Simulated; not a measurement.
**BSiNH (doublet): PBE, r2SCAN, PBE0, B3LYP, CAM-B3LYP over vertical spin and charge gaps and displaced geometries, cc-pVDZ**

Aim: run BSiNH (doublet) with these functionals over vertical spin and charge gaps and displaced geometries, and hold them against the top wave-function level at the same points.

Computed with an electronic-structure code, Gaussian basis. Level: cc-pVDZ, all electrons in the functionals.

To be run: PBE, r2SCAN, PBE0, B3LYP, CAM-B3LYP, at charge 0, doublet; charge 0, quartet; charge 1, singlet; charge 1, triplet; displaced geometry v1; displaced geometry v2 (not every functional at every point).

17 further runs of the same task are left out: 5 that didn't finish, 12 set aside as unsound or not needed.

## 1. The system

The geometry is a PBE0/def2-TZVP stationary point (not a proven minimum).

4 atoms, charge 0, spin multiplicity 2.

Atoms are counted from 1 here; the program's logs count them from 0.

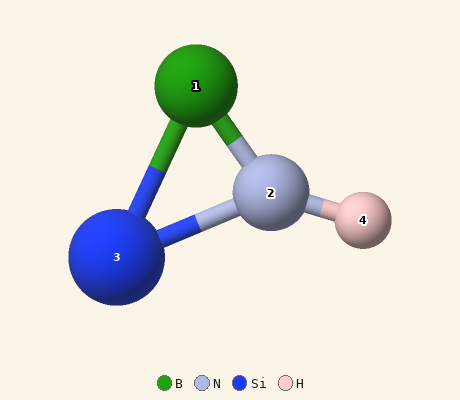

The structure; boron green, nitrogen light blue, silicon blue, hydrogen pink; atoms are numbered from 1 in the order of the file.

No dispersion term is added. B3LYP takes the VWN-RPA correlation.

The geometry shown and the zero of energy belong to the point charge 0, doublet. The yardstick, UCCSDT(Q), and other wave-function levels (R restricted, U unrestricted, valence and pair active spaces) come from earlier runs.

## 2. PBE, charge 0, doublet

in.yaml

```yaml
crystal:
  periodic: [false, false, false]
  atoms:
    - {symbol: B, position_ang: [0.000000, -0.897712, 0.910090]}
    - {symbol: N, position_ang: [0.000000, 0.476424, 0.875935]}
    - {symbol: Si, position_ang: [0.000000, 0.061811, -0.840355]}
    - {symbol: H, position_ang: [0.000000, 1.285841, 1.482090]}
basis:
  gaussian: {orbitals: cc-pVDZ}
magnetization: {spin_polarized: true, initial_magnetization: 1}
hamiltonian: {xc: {name: PBE}}
output: {orbitals: {seedname: orbitals}}
```

On the command line:

```
dft run in.yaml --threads 1 --pin off --events-out ev --progress --plain --max-ram 2393MiB
```

Standard output (excerpt; [...] marks lines left out):

```text
Functional definition: PBE
  name "PBE"
  cite "Perdew, Burke & Ernzerhof, Phys. Rev. Lett. 77, 3865 (1996) doi:10.1103/PhysRevLett.77.3865"
  parent pbe
[...]
648 factors; their error is unknown
[...]
mean field -10050.64013879 eV, -369.3542125319 hartree, gradient 9.3e-6 eV, S^2 0.755641; 3 other end points of the search recorded, 0 dependent functions left out
reference -10050.64016689 eV, -369.3542135648 hartree; 14, 13 occupied and 37, 38 virtual orbitals, 648 factors
Total energy: -10050.64016689 eV, -369.3542135648 hartree
```

Run time: 5.5 s. Hardware: 1 thread of AMD EPYC, shared host.

From the report: ⟨S²⟩ of the determinant 0.756 (pure doublet: 0.75).

## 3. PBE, charge 0, quartet

in.yaml, as its differences from that of step 2:

```diff
@@ -9,3 +9,3 @@
   gaussian: {orbitals: cc-pVDZ}
-magnetization: {spin_polarized: true, initial_magnetization: 1}
+magnetization: {spin_polarized: true, initial_magnetization: 3}
 hamiltonian: {xc: {name: PBE}}
```

The command is unchanged.

Standard output (excerpt; [...] marks lines left out):

```text
Functional definition: PBE
  name "PBE"
  cite "Perdew, Burke & Ernzerhof, Phys. Rev. Lett. 77, 3865 (1996) doi:10.1103/PhysRevLett.77.3865"
  parent pbe
[...]
648 factors; their error is unknown
[...]
mean field -10048.51331651 eV, -369.2760532549 hartree, gradient 8.4e-5 eV, S^2 3.754830; 1 other end points of the search recorded, 0 dependent functions left out
reference -10048.51334614 eV, -369.2760543436 hartree; 15, 12 occupied and 36, 39 virtual orbitals, 648 factors
Total energy: -10048.51334614 eV, -369.2760543436 hartree
```

Run time: 3 s. Hardware: 1 thread of AMD EPYC, shared host.

From the report: ⟨S²⟩ of the determinant 3.755 (pure quartet: 3.75).

From charge 0, doublet: +49.0 kcal/mol.

## 4. PBE, charge 1, singlet

in.yaml, as its differences from that of step 3:

```diff
@@ -9,3 +9,4 @@
   gaussian: {orbitals: cc-pVDZ}
-magnetization: {spin_polarized: true, initial_magnetization: 3}
+total_charge: 1
+magnetization: {spin_polarized: true, initial_magnetization: 0}
 hamiltonian: {xc: {name: PBE}}
```

Same command.

Standard output (excerpt; [...] marks lines left out):

```text
Functional definition: PBE
  name "PBE"
  cite "Perdew, Burke & Ernzerhof, Phys. Rev. Lett. 77, 3865 (1996) doi:10.1103/PhysRevLett.77.3865"
  parent pbe
[...]
648 factors; their error is unknown
[...]
mean field -10042.77716830 eV, -369.0652536961 hartree, gradient 7.9e-6 eV, S^2 0.186483; 4 other end points of the search recorded, 0 dependent functions left out
reference -10042.77719682 eV, -369.0652547442 hartree; 13, 13 occupied and 38, 38 virtual orbitals, 648 factors
Total energy: -10042.77719682 eV, -369.0652547442 hartree
```

Wall time 7 s (1 thread of AMD EPYC, shared host).

From the report: ⟨S²⟩ of the determinant 0.186 (pure singlet: 0.00).

From charge 0, doublet: +181.3 kcal/mol.

## 5. PBE, charge 1, triplet

in.yaml, as its differences from that of step 4:

```diff
@@ -10,3 +10,3 @@
 total_charge: 1
-magnetization: {spin_polarized: true, initial_magnetization: 0}
+magnetization: {spin_polarized: true, initial_magnetization: 2}
 hamiltonian: {xc: {name: PBE}}
```

The command is unchanged.

Standard output (excerpt; [...] marks lines left out):

```text
Functional definition: PBE
  name "PBE"
  cite "Perdew, Burke & Ernzerhof, Phys. Rev. Lett. 77, 3865 (1996) doi:10.1103/PhysRevLett.77.3865"
  parent pbe
[...]
648 factors; their error is unknown
[...]
mean field -10042.04393741 eV, -369.0383079579 hartree, gradient 3.8e-5 eV, S^2 2.010243; 0 other end points of the search recorded, 0 dependent functions left out
reference -10042.04396808 eV, -369.0383090850 hartree; 14, 12 occupied and 37, 39 virtual orbitals, 648 factors
Total energy: -10042.04396808 eV, -369.0383090850 hartree
```

Run time: 3 s. Hardware: 1 thread of AMD EPYC, shared host.

From the report: ⟨S²⟩ of the determinant 2.010 (pure triplet: 2.00).

From charge 0, doublet: +198.2 kcal/mol.

## 6. PBE, displaced geometry v1

in.yaml

```yaml
crystal:
  periodic: [false, false, false]
  atoms:
    - {symbol: B, position_ang: [-0.023296, -0.915639, 0.941446]}
    - {symbol: N, position_ang: [-0.024130, 0.442354, 0.896138]}
    - {symbol: Si, position_ang: [0.023834, 0.087051, -0.862766]}
    - {symbol: H, position_ang: [-0.078942, 1.248267, 1.489482]}
basis:
  gaussian: {orbitals: cc-pVDZ}
magnetization: {spin_polarized: true, initial_magnetization: 1}
hamiltonian: {xc: {name: PBE}}
output: {orbitals: {seedname: orbitals}}
```

Same command.

Standard output (excerpt; [...] marks lines left out):

```text
Functional definition: PBE
  name "PBE"
  cite "Perdew, Burke & Ernzerhof, Phys. Rev. Lett. 77, 3865 (1996) doi:10.1103/PhysRevLett.77.3865"
  parent pbe
[...]
648 factors; their error is unknown
[...]
mean field -10050.63901625 eV, -369.3541712795 hartree, gradient 2.8e-5 eV, S^2 0.757287; 3 other end points of the search recorded, 0 dependent functions left out
reference -10050.63904476 eV, -369.3541723271 hartree; 14, 13 occupied and 37, 38 virtual orbitals, 648 factors
Total energy: -10050.63904476 eV, -369.3541723271 hartree
```

Wall time 2.7 s (1 thread of AMD EPYC, shared host).

From the report: ⟨S²⟩ of the determinant 0.757 (pure doublet: 0.75).

From charge 0, doublet: 0.0 kcal/mol.

## 7. PBE, displaced geometry v2

in.yaml

```yaml
crystal:
  periodic: [false, false, false]
  atoms:
    - {symbol: B, position_ang: [0.088909, -0.885876, 0.904895]}
    - {symbol: N, position_ang: [-0.075965, 0.496634, 0.882334]}
    - {symbol: Si, position_ang: [0.000655, 0.049597, -0.842136]}
    - {symbol: H, position_ang: [0.083764, 1.218358, 1.498523]}
basis:
  gaussian: {orbitals: cc-pVDZ}
magnetization: {spin_polarized: true, initial_magnetization: 1}
hamiltonian: {xc: {name: PBE}}
output: {orbitals: {seedname: orbitals}}
```

Launched as before.

Standard output (excerpt; [...] marks lines left out):

```text
Functional definition: PBE
  name "PBE"
  cite "Perdew, Burke & Ernzerhof, Phys. Rev. Lett. 77, 3865 (1996) doi:10.1103/PhysRevLett.77.3865"
  parent pbe
[...]
648 factors; their error is unknown
[...]
mean field -10050.50020181 eV, -369.3490699428 hartree, gradient 3.2e-5 eV, S^2 0.755684; 3 other end points of the search recorded, 0 dependent functions left out
reference -10050.50022977 eV, -369.3490709702 hartree; 14, 13 occupied and 37, 38 virtual orbitals, 648 factors
Total energy: -10050.50022977 eV, -369.3490709702 hartree
```

Wall time 3.4 s (1 thread of AMD EPYC, shared host).

From the report: ⟨S²⟩ of the determinant 0.756 (pure doublet: 0.75).

From charge 0, doublet: +3.2 kcal/mol.

## 8. r2SCAN, charge 0, doublet

in.yaml

```yaml
crystal:
  periodic: [false, false, false]
  atoms:
    - {symbol: B, position_ang: [0.000000, -0.897712, 0.910090]}
    - {symbol: N, position_ang: [0.000000, 0.476424, 0.875935]}
    - {symbol: Si, position_ang: [0.000000, 0.061811, -0.840355]}
    - {symbol: H, position_ang: [0.000000, 1.285841, 1.482090]}
basis:
  gaussian: {orbitals: cc-pVDZ}
magnetization: {spin_polarized: true, initial_magnetization: 1}
hamiltonian: {xc: {name: r2SCAN}}
output: {forces: true}
```

Same command.

Standard output:

```text
Functional definition: r2SCAN
  name "r2SCAN"
  cite "Furness, Kaplan, Ning, Perdew & Sun, J. Phys. Chem. Lett. 11, 8208 (2020) doi:10.1021/acs.jpclett.0c02405"
  cite "Furness, Kaplan, Ning, Perdew & Sun, J. Phys. Chem. Lett. 11, 9248 (2020) doi:10.1021/acs.jpclett.0c03077"
  parent r2scan
  parameter k0 = 0.174
  parameter k1 = 0.065
  parameter a1 = 4.9479
  exchange = r2scan_x(k0 = k0, k1 = k1, a1 = a1)
  correlation = r2scan_c
648 factors; their error is unknown
mean field evaluation 1: about -10048.4428 eV, gradient 3.9e1 eV
mean field evaluation 2: about -10004.4473 eV, gradient 8.9e1 eV
mean field evaluation 4: about -10055.2113 eV, gradient 5.8e0 eV
mean field evaluation 8: about -10055.4873 eV, gradient 1.4e-1 eV
mean field evaluation 16: about -10055.4629 eV, gradient 1.4e-4 eV
mean field -10055.46291441 eV, -369.5314462669 hartree, gradient 3.7e-5 eV, S^2 0.760044; 1 other end points of the search recorded, 0 dependent functions left out
the calculation of the forces begins
reference -10055.46292380 eV, -369.5314466121 hartree; 14, 13 occupied and 37, 38 virtual orbitals, 648 factors
Total energy: -10055.46292380 eV, -369.5314466121 hartree
Atom 0 at     0.000000    -0.897712     0.910090 Å, force    -0.000000    -0.545705     0.227486 eV/Å
Atom 1 at     0.000000     0.476424     0.875935 Å, force     0.000000     0.260977     0.404887 eV/Å
Atom 2 at     0.000000     0.061811    -0.840355 Å, force    -0.000000    -0.070526    -0.933142 eV/Å
Atom 3 at     0.000000     1.285841     1.482090 Å, force    -0.000000     0.355254     0.300769 eV/Å
Dipole moment:    -0.000000     0.449808     0.144380 e Å
```

It took 5.5 s on 1 thread of AMD EPYC, shared host.

From the report: ⟨S²⟩ of the determinant 0.760 (pure doublet: 0.75).

## 9. r2SCAN, charge 0, quartet

in.yaml, as its differences from that of step 8:

```diff
@@ -9,3 +9,3 @@
   gaussian: {orbitals: cc-pVDZ}
-magnetization: {spin_polarized: true, initial_magnetization: 1}
+magnetization: {spin_polarized: true, initial_magnetization: 3}
 hamiltonian: {xc: {name: r2SCAN}}
```

Same command.

Standard output:

```text
Functional definition: r2SCAN
  name "r2SCAN"
  cite "Furness, Kaplan, Ning, Perdew & Sun, J. Phys. Chem. Lett. 11, 8208 (2020) doi:10.1021/acs.jpclett.0c02405"
  cite "Furness, Kaplan, Ning, Perdew & Sun, J. Phys. Chem. Lett. 11, 9248 (2020) doi:10.1021/acs.jpclett.0c03077"
  parent r2scan
  parameter k0 = 0.174
  parameter k1 = 0.065
  parameter a1 = 4.9479
  exchange = r2scan_x(k0 = k0, k1 = k1, a1 = a1)
  correlation = r2scan_c
648 factors; their error is unknown
mean field evaluation 1: about -10044.4307 eV, gradient 4.3e1 eV
mean field evaluation 2: about -9985.3344 eV, gradient 9.9e1 eV
mean field evaluation 4: about -10053.0660 eV, gradient 8.5e0 eV
mean field evaluation 8: about -10053.4956 eV, gradient 1.7e-1 eV
mean field evaluation 16: about -10053.4723 eV, gradient 1.3e-3 eV
mean field -10053.47226336 eV, -369.4582911902 hartree, gradient 3.7e-5 eV, S^2 3.760247; 0 other end points of the search recorded, 0 dependent functions left out
the calculation of the forces begins
reference -10053.47227312 eV, -369.4582915490 hartree; 15, 12 occupied and 36, 39 virtual orbitals, 648 factors
Total energy: -10053.47227312 eV, -369.4582915490 hartree
Atom 0 at     0.000000    -0.897712     0.910090 Å, force    -0.000000     0.008669     0.453798 eV/Å
Atom 1 at     0.000000     0.476424     0.875935 Å, force     0.000000     0.471888     1.074851 eV/Å
Atom 2 at     0.000000     0.061811    -0.840355 Å, force     0.000000    -0.424462    -2.087930 eV/Å
Atom 3 at     0.000000     1.285841     1.482090 Å, force    -0.000000    -0.056095     0.559281 eV/Å
Dipole moment:    -0.000000     0.333918     0.268946 e Å
```

Wall time 5.5 s (1 thread of AMD EPYC, shared host).

From the report: ⟨S²⟩ of the determinant 3.760 (pure quartet: 3.75).

From charge 0, doublet: +45.9 kcal/mol.

## 10. r2SCAN, charge 1, singlet

in.yaml, as its differences from that of step 9:

```diff
@@ -9,3 +9,4 @@
   gaussian: {orbitals: cc-pVDZ}
-magnetization: {spin_polarized: true, initial_magnetization: 3}
+total_charge: 1
+magnetization: {spin_polarized: true, initial_magnetization: 0}
 hamiltonian: {xc: {name: r2SCAN}}
```

Same command.

Standard output:

```text
Functional definition: r2SCAN
  name "r2SCAN"
  cite "Furness, Kaplan, Ning, Perdew & Sun, J. Phys. Chem. Lett. 11, 8208 (2020) doi:10.1021/acs.jpclett.0c02405"
  cite "Furness, Kaplan, Ning, Perdew & Sun, J. Phys. Chem. Lett. 11, 9248 (2020) doi:10.1021/acs.jpclett.0c03077"
  parent r2scan
  parameter k0 = 0.174
  parameter k1 = 0.065
  parameter a1 = 4.9479
  exchange = r2scan_x(k0 = k0, k1 = k1, a1 = a1)
  correlation = r2scan_c
648 factors; their error is unknown
mean field evaluation 1: about -10028.8283 eV, gradient 6.6e1 eV
mean field evaluation 2: about -9944.4326 eV, gradient 1.1e2 eV
mean field evaluation 4: about -10043.4652 eV, gradient 2.1e1 eV
mean field evaluation 8: about -10047.4166 eV, gradient 1.3e-1 eV
mean field evaluation 16: about -10047.3924 eV, gradient 1.3e-4 eV
mean field evaluation 32: about -10043.3909 eV, gradient 8.2e0 eV
mean field -10047.48800344 eV, -369.2383736944 hartree, gradient 2.2e-5 eV, S^2 0.441616; 3 other end points of the search recorded, 0 dependent functions left out
the calculation of the forces begins
reference -10047.48801332 eV, -369.2383740577 hartree; 13, 13 occupied and 38, 38 virtual orbitals, 648 factors
Total energy: -10047.48801332 eV, -369.2383740577 hartree
Atom 0 at     0.000000    -0.897712     0.910090 Å, force     0.000000     1.239505     0.506092 eV/Å
Atom 1 at     0.000000     0.476424     0.875935 Å, force     0.000000    -1.916342     1.376108 eV/Å
Atom 2 at     0.000000     0.061811    -0.840355 Å, force    -0.000000    -0.049296    -2.276100 eV/Å
Atom 3 at     0.000000     1.285841     1.482090 Å, force    -0.000000     0.726133     0.393900 eV/Å
Dipole moment:    -0.000000     0.164845     0.266347 e Å
```

It took 11 s on 1 thread of AMD EPYC, shared host.

From the report: ⟨S²⟩ of the determinant 0.442 (pure singlet: 0.00).

From charge 0, doublet: +183.9 kcal/mol.

## 11. r2SCAN, charge 1, triplet

in.yaml, as its differences from that of step 10:

```diff
@@ -10,4 +10,3 @@
 total_charge: 1
-magnetization: {spin_polarized: true, initial_magnetization: 0}
+magnetization: {spin_polarized: true, initial_magnetization: 2}
 hamiltonian: {xc: {name: r2SCAN}}
-output: {forces: true}
```

Same command.

Standard output (excerpt; [...] marks lines left out):

```text
Functional definition: r2SCAN
  name "r2SCAN"
  cite "Furness, Kaplan, Ning, Perdew & Sun, J. Phys. Chem. Lett. 11, 8208 (2020) doi:10.1021/acs.jpclett.0c02405"
  cite "Furness, Kaplan, Ning, Perdew & Sun, J. Phys. Chem. Lett. 11, 9248 (2020) doi:10.1021/acs.jpclett.0c03077"
  parent r2scan
[...]
648 factors; their error is unknown
[...]
mean field -10046.91453847 eV, -369.2172992455 hartree, gradient 4.7e-5 eV, S^2 2.018212; 0 other end points of the search recorded, 0 dependent functions left out
reference -10046.91454879 eV, -369.2172996248 hartree; 14, 12 occupied and 37, 39 virtual orbitals, 648 factors
Total energy: -10046.91454879 eV, -369.2172996248 hartree
```

Wall time 6.5 s (1 thread of AMD EPYC, shared host).

From the report: ⟨S²⟩ of the determinant 2.018 (pure triplet: 2.00).

From charge 0, doublet: +197.1 kcal/mol.

(Continued in part 2 of 3.)
